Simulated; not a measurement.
# Infrared lines of SrLaAlO₄

SrLaAlO₄, tetragonal, space group I4mm (No. 107); a = 3.724 Å and c = 12.335 Å. The modes were computed with PBEsol+D3(BJ) by linear response (a plane-wave cutoff of 420 eV and 8 × 8 × 8 k-points), at the computed lattice constants. Each line is drawn with a width of 10 cm⁻¹, chosen for the plot; the lines are those of transverse modes, and the longitudinal ones of polar modes lie higher.

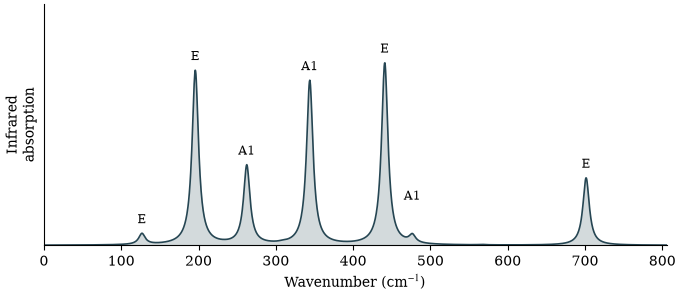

The primitive cell has seven atoms, so there are 18 optical modes at the zone centre; they fall on 12 frequencies. The strongest infrared line is the E one at 440.9 cm⁻¹.

| frequency (cm⁻¹) | modes | symmetry | infrared (strongest = 100) |
| --- | --- | --- | --- |
| 126.8 | 2 | E | 6.0 |
| 195.8 | 2 | E | 96 |
| 233.4 | 1 | A1 | 0.1 |
| 262.4 | 1 | A1 | 43 |
| 295.3 | 2 | E | 0 |
| 308.7 | 2 | E | 0.4 |
| 343.9 | 1 | A1 | 90 |
| 351.3 | 1 | B1 | 0 |
| 440.9 | 2 | E | 100 |
| 476.6 | 1 | A1 | 4.4 |
| 566.4 | 1 | A1 | 0.2 |
| 701.4 | 2 | E | 37 |

The structure is taken as given: this run doesn't tell whether it is the form that the compound takes at room conditions.

Measured cost: 5.4 min on 8 threads of Arm Neoverse V1, shared host (DFPT phonons, PBEsol+D3(BJ), SrLaAlO4, 7 atoms, k-mesh 8×8×8, cutoff 420 eV).
